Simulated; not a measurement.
# Which axis? Three views of BiSb

BiSb in the trigonal space group R3m; a = 4.429 Å and c = 11.377 Å. The picture shows the structure after relaxing cell and atoms with PBEsol.

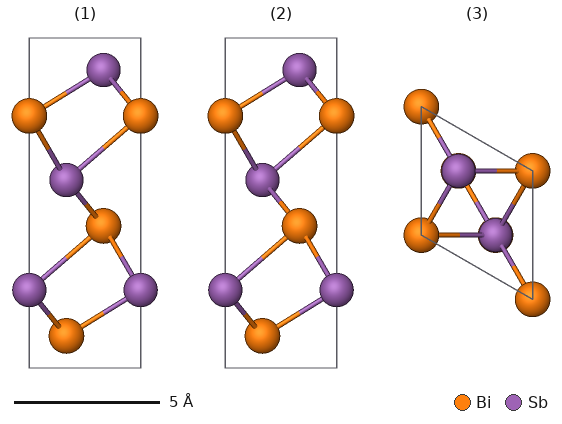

**Which panel looks down c?** Panel (3). Down c the outline of a hexagonal cell is a rhombus with angles of 60° and 120°, 4.43 Å on a side. The other two show rectangles of 3.84 by 11.38 Å, since a and b make an angle of 120° and so one of them is seen foreshortened.

Atoms that lie behind one another merge in such a view: the 12 balls drawn show at 8 places down a, 8 places down b and 6 places down c.

The structure is taken as given: this run doesn't tell whether it is the form that the compound takes at room conditions.

The run (cell relaxation, PBEsol, BiSb, 2 atoms, k-mesh 12×12×12, cutoff 420 eV) took 39 s on 2 threads of Intel Xeon Platinum 8581C at 2.30GHz (Emerald Rapids), shared host.
